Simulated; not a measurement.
## Run report: BaTiO₃, single-point calculation

- system: BaTiO₃ (P4mm, 5 atoms in the cell)
- method: DFT, r2SCAN, plane waves, PAW, Ueff = 2 eV on Ti d, no spin polarisation

The structure derives from an entry of the Crystallography Open Database. Figures and captions count atoms from 1; the log counts them from 0 in places.

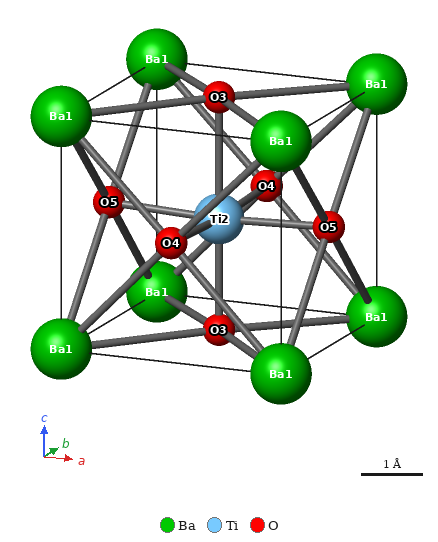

*The structure (ball-and-stick view of the cell of the calculation, seen slightly off an axis; atoms are numbered from 1 in the order of the input).*

## Key numbers

- outcome: converged
- space group (tolerance 0.01 Å): P4mm (99)
- electrons treated: 40
- free energy: −10183.7501 eV
- Fermi energy: 11.934 eV
- gap on the k-point mesh: 2.38 eV
- pressure: 9.17 GPa
- largest force (length of the vector): 0.020 eV/Å
- hardware: 2 threads of Intel Xeon (Granite Rapids), 32 GiB of memory available, shared host
- wall time: 9.6 s (CPU time 19 s)
- peak memory: 0.64 GiB

## Remarks

Settings chosen away from the usual ones: hamiltonian.hubbard set to {"sites": [{"species": "Ti", "l": "d", "u_eff": 2.0}], "double_counting": "amf"}; scf.initial_density.chi_scale set to 0.1; scf.convergence.dr2_threshold set to 1e-11. The cell is under a pressure of 9.2 GPa at this level, so it is not at its equilibrium volume.

## The input
```yaml
crystal:
  lattice:
    - [3.9294906794, 0.0, 0.0]
    - [0.0, 3.9294906794, 0.0]
    - [0.0, 0.0, 3.9505716175]
  atoms:
    - { symbol: Ba, position: [0.0, 0.0, 0.004433528] }
    - { symbol: Ti, position: [0.5, 0.5, 0.4946305627] }
    - { symbol: O, position: [0.5, 0.5, 0.0176437592] }
    - { symbol: O, position: [0.5, 0.0, 0.5131460751] }
    - { symbol: O, position: [0.0, 0.5, 0.5131460751] }
basis:
  ecutwfc: 500
kpoints:
  mp_grid: { grid: [8, 8, 8] }
hamiltonian:
  xc: r2scan
  hubbard: { sites: [{ species: Ti, l: d, u_eff: 2.0 }], double_counting: amf }
scf:
  occupations: { method: gaussian, width: 0.02 }
  initial_density: { chi_scale: 0.1 }
  convergence: { dr2_threshold: 1.0e-11 }
output:
  forces: true
  eigenvalues: true
  stress: true
```

Launch command:
```bash
dft run input.yaml --threads 2 --pin off --max-ram 5120MiB --backend cpu --events-out ev --progress --plain --runs-dir out
```

## Output
```
Ba: projections on atomic orbitals take those of the free atom [Kr 4d10] 5s2 5p6 6s2, of charge +0.00 (hamiltonian.pseudopotentials.projection_atoms); the dataset's partial waves leave at most 9.7e-6 of an orbital's norm unspanned inside its sphere
Ti: projections on atomic orbitals take those of the free atom [Ne] 3s2 3p6 3d2 4s2, of charge +0.00 (hamiltonian.pseudopotentials.projection_atoms); the dataset's partial waves leave at most 4.1e-7 of an orbital's norm unspanned inside its sphere
O: projections on atomic orbitals take those of the free atom [He] 2s2 2p4, of charge +0.00 (hamiltonian.pseudopotentials.projection_atoms); the dataset's partial waves leave at most 1.9e-8 of an orbital's norm unspanned inside its sphere
Engine: dft, x86_64-unknown-linux-gnu
Pseudopotentials: kind: paw
Pseudopotential: Ba, paw, valence charge 10, recommended cutoff 500 eV (meta_gga), Ba.paw
Pseudopotential: Ti, paw, valence charge 12, recommended cutoff 500 eV (meta_gga), Ti.paw
Pseudopotential: O, paw, valence charge 6, recommended cutoff 500 eV (meta_gga), O.paw
Functional definition: r2SCAN
  parameter k0 = 0.174
  parameter k1 = 0.065
  parameter a1 = 4.9479
  exchange = r2scan_x(k0 = k0, k1 = k1, a1 = a1)
  correlation = r2scan_c
Crystal: 5 atoms, lattice volume = 61.000 Å³
Basis set: ecut = 500 eV, 1551 PW (Γ), exchange–correlation on 120×120×120 points (64 copies of the dense FFT grid, shifted against one another)
Bands: 25, of which v1, the nominal top of the filled ones, is band 20 counted from 1 (19 counted from 0)
Symmetry: 8 space group operations
Space group: P4mm (ITA 99), of the structure as read, at distance tolerance 3.9e-5 Å
k-points: 75 of 512 (time reversal used)
Non-local potential: Ba, projectors of the file, l = 0: 3, l = 1: 2, l = 2: 2, l = 3: 2
Non-local potential: Ti, projectors of the file, l = 0: 3, l = 1: 2, l = 2: 3, l = 3: 1
Non-local potential: O, projectors of the file, l = 0: 2, l = 1: 2, l = 2: 1
PAW form: soft (Blöchl's): semilocal exchange-correlation on the pseudo side does not see the compensation charge
PAW frozen core: Ba, regenerated for the run's functional (the file was generated under x = pbe(κ = 0.804, μ = 0.2195149727645171), c = pbe(β = 0.06672455060314922))
PAW frozen core: Ti, regenerated for the run's functional (the file was generated under x = pbe(κ = 0.804, μ = 0.2195149727645171), c = pbe(β = 0.06672455060314922))
PAW frozen core: O, regenerated for the run's functional (the file was generated under x = pbe(κ = 0.804, μ = 0.2195149727645171), c = pbe(β = 0.06672455060314922))
PAW one-centre angular grid: Ba, 302 points (default); XC on 160 Gauss nodes
PAW one-centre angular grid: Ti, 590 points (default); XC on 160 Gauss nodes
PAW one-centre angular grid: O, 302 points (default); XC on 160 Gauss nodes
Initial density: superposition of atomic densities (chi_scale 0.1, normalization cell, long waves kept (reshape's long-wave potential 0.00 eV rms))
Initial wavefunctions: pseudopotential atomic-orbital guess
Functional: x = r2scan, c = r2scan; τ floored in thin density (d = 2e-4 eV/Å³)
SCF iter   1: F=—  HF=-10183.577952 eV  |F-HF|=—  |Δ(HF+E_count)|=         —  Δρ=5.68e-2  dr2=2.37e0  dr2_τ=2.81e-1  ethr=3.10e-3  ⟨swp⟩=7.4  Hψ=10204  notcnv=0
preconditioner: auto → Resta (q_TF=auto, 2.543 Å⁻¹)  ε∞=4.6  [insulator: Δε(μ)=3.211 eV  Ē_g=14.080 eV  σ=0.020 eV  W_gap=1.00  n_scr=18 (ndim 8)  ℏωp=26.9 eV  f_vac=0.000  D(μ)=0.00/eV (n_scr^D=0)  ε∞_Penn≈4.6]
SCF iter   2: F=—  HF=-10183.708596 eV  |F-HF|=—  |Δ(HF+E_count)|=   1.31e-1  Δρ=3.08e-2  dr2=4.05e-1  dr2_τ=6.21e-2  ethr=3.10e-3  ⟨swp⟩=3.0  Hψ=4396  notcnv=0  defer=75
SCF iter   3: F=—  HF=-10183.749160 eV  |F-HF|=—  |Δ(HF+E_count)|=   4.06e-2  Δρ=1.40e-2  dr2=1.36e-1  dr2_τ=1.10e-2  ethr=1.01e-3  ⟨swp⟩=2.2  Hψ=2810  notcnv=0  defer=75
SCF iter   4: F=—  HF=-10183.750436 eV  |F-HF|=—  |Δ(HF+E_count)|=   1.28e-3  Δρ=5.22e-3  dr2=1.42e-2  dr2_τ=2.22e-3  ethr=3.40e-4  ⟨swp⟩=2.3  Hψ=3238  notcnv=0  defer=75
SCF iter   5: F=—  HF=-10183.749875 eV  |F-HF|=—  |Δ(HF+E_count)|=   5.61e-4  Δρ=1.11e-3  dr2=5.26e-4  dr2_τ=6.78e-5  ethr=3.54e-5  ⟨swp⟩=2.4  Hψ=3336  notcnv=0  defer=75
SCF iter   6: F=—  HF=-10183.750060 eV  |F-HF|=—  |Δ(HF+E_count)|=   1.85e-4  Δρ=2.46e-4  dr2=3.45e-5  dr2_τ=2.54e-6  ethr=1.32e-6  ⟨swp⟩=2.0  Hψ=3298  notcnv=0  defer=75
SCF iter   7: F=—  HF=-10183.750067 eV  |F-HF|=—  |Δ(HF+E_count)|=   6.76e-6  Δρ=1.21e-4  dr2=7.21e-6  dr2_τ=9.51e-7  ethr=8.62e-8  ⟨swp⟩=2.0  Hψ=2860  notcnv=0  defer=75
SCF iter   8: F=—  HF=-10183.750068 eV  |F-HF|=—  |Δ(HF+E_count)|=   1.18e-6  Δρ=2.66e-5  dr2=2.56e-7  dr2_τ=5.18e-8  ethr=1.80e-8  ⟨swp⟩=2.0  Hψ=2888  notcnv=0  defer=75
SCF iter   9: F=—  HF=-10183.750067 eV  |F-HF|=—  |Δ(HF+E_count)|=   1.07e-6  Δρ=3.45e-6  dr2=4.81e-9  dr2_τ=8.65e-10  ethr=6.39e-10  ⟨swp⟩=2.1  Hψ=2981  notcnv=0  defer=75
SCF iter  10: F=—  HF=-10183.750067 eV  |F-HF|=—  |Δ(HF+E_count)|=   4.62e-9  Δρ=5.63e-7  dr2=1.37e-10  dr2_τ=1.47e-11  ethr=1.20e-11  ⟨swp⟩=2.0  Hψ=3063  notcnv=0  defer=75
SCF iter  11: F=-10183.750067 eV  HF=-10183.750067 eV  |F-HF|=3.64e-12  |Δ(HF+E_count)|=  1.13e-10  Δρ=1.18e-7  dr2=7.03e-12  dr2_τ=6.76e-13  ethr=1.00e-12  ⟨swp⟩=11.2  Hψ=12206  notcnv=0
SCF 1 converged in 11 iterations: F = -10183.750067 eV  dr2 = 7.03e-12
  greatest PAW one-centre occupation: 1.000 electrons in one spin orbital (limit 2), on the Ti atom at site 1 (counted from 0), in its partial waves of l = 1
```

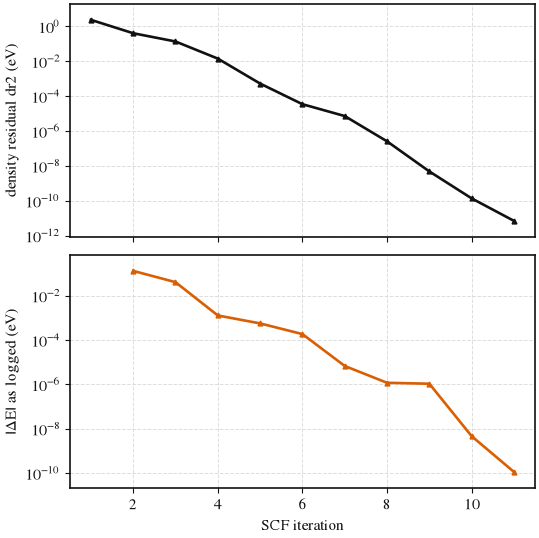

*Convergence of the self-consistent field: density residual dr2 and size of the energy change against the SCF iteration.*

The residual falls at every step.

```
SCF converged after 11 iterations
Free energy (F): -10183.750067 eV
Harris-Foulkes:  -10183.750067 eV  (|F-HF|=3.64e-12)
Internal energy: -10183.750067 eV  (E = F + TS)
E sigma→0 (E₀):  -10183.750067 eV
Fermi energy:    11.934425 eV
--- Per-component energies (eV) ---
  E_band       = -144.134188
  E_kinetic    = 979.862499
  E_local      = -2035.466604  (includes V_loc(G=0)·N_el)
  E_nonlocal   = 199.905011
  E_hartree    = 801.659840
  E_xc         = -477.025257
  E_vxc        = -606.475536  (∫ρ·V_xc dr)
  E_hubbard    = -0.026901  (on-site DFT+U / exact-exchange correction)
  E_vhub       = -0.053803  (the Hubbard potential's part of the band-sum identity)
  E_paw        = -6785.799933  (= ΣΔE_a)
  E_vpaw       = -321.892115  (= ΣTr[D̂ρ^β])
  E_aug_tail   = 0.003139  (compensation charges beyond the density's cutoff)
  E_vtau       = 36.663535  (kinetic-family band-sum trace: ∫τ·v_τ [+ j·A + Jᵃ·Aᵃ] dr)
  E_ewald      = -2866.582998
  E_core_change = -0.278864  (= ΣΔE_core)
  E_smearing   = -0.000000  (= −TS)
  E_closure    = 0.000000  (closes the sum)
  Σ components = -10183.750067   (vs F -10183.750067, Δ=0.00e0)
DFT+U double counting: amf (around mean field; hamiltonian.hubbard.double_counting)
--- Forces (eV/Å), atoms counted from 1 ---
  atom   1  Ba    -0.00000000     0.00000000     0.00011123
  atom   2  Ti     0.00000000     0.00000000     0.01961810
  atom   3  O      0.00000000     0.00000000    -0.00858340
  atom   4  O     -0.00000000     0.00000000    -0.00562269
  atom   5  O      0.00000000    -0.00000000    -0.00562269
  max |Σ_I F_I| component: 9.94e-5 eV/Å
--- Stress (GPa, compression-positive) ---
        9.176276       0.000000       0.000000
        0.000000       9.176276       0.000000
        0.000000       0.000000       9.169269
  P = ⅓ Tr σ = 9.1739 GPa (91.739 kbar)
--- Band table (eV; the first three rows and the last of 75) ---
  k-point 0: bands = ["-47.8591", "-23.0592", "-23.0352", "-23.0352", "-14.4669", "-7.2028", "-6.6405", "-6.6156", "0.7387", "0.7499", "0.7499", "8.4214", "8.4374", "8.4374", "9.4323", "9.4323", "9.4764", "10.5729", "10.5875", "10.5875", "13.1261", "13.2345", "13.2345", "15.3026", "15.3458"]
  k-point 1: bands = ["-47.8589", "-23.0696", "-23.0348", "-23.0348", "-14.4424", "-7.2203", "-6.6185", "-6.6106", "0.7785", "0.7785", "0.8151", "8.1248", "8.3844", "8.3844", "9.2767", "9.2767", "9.3457", "10.1919", "10.4929", "10.4929", "13.1454", "13.5247", "13.5247", "15.3031", "15.8027"]
  k-point 2: bands = ["-47.8585", "-23.0945", "-23.0339", "-23.0339", "-14.3823", "-7.3269", "-6.5984", "-6.4902", "0.8497", "0.8497", "0.9985", "7.4198", "8.2050", "8.2050", "9.0160", "9.0160", "9.0579", "9.5057", "10.2916", "10.2916", "13.1930", "14.1532", "14.1532", "15.3041", "16.6628"]
  k-point 74: bands = ["-47.8554", "-23.1210", "-23.1015", "-23.1015", "-14.0988", "-6.3201", "-6.2678", "-6.2678", "-0.1054", "-0.1054", "-0.0746", "6.0968", "6.5793", "6.5836", "8.4040", "8.4129", "8.4129", "10.6776", "10.6776", "10.7427", "15.6913", "15.6913", "15.7104", "18.3898", "18.4851"]
Occupation matrices written to [file]
```

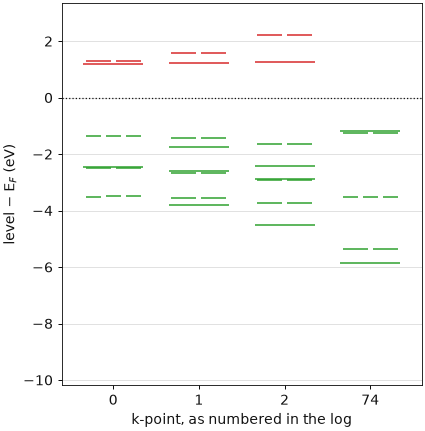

*Kohn–Sham levels near the Fermi level (dotted) at the few k-points that the log prints; levels within 0.02 eV of each other stand side by side.*

Among these points the highest filled and lowest empty levels are 2.38 eV apart, which is the gap on the mesh.
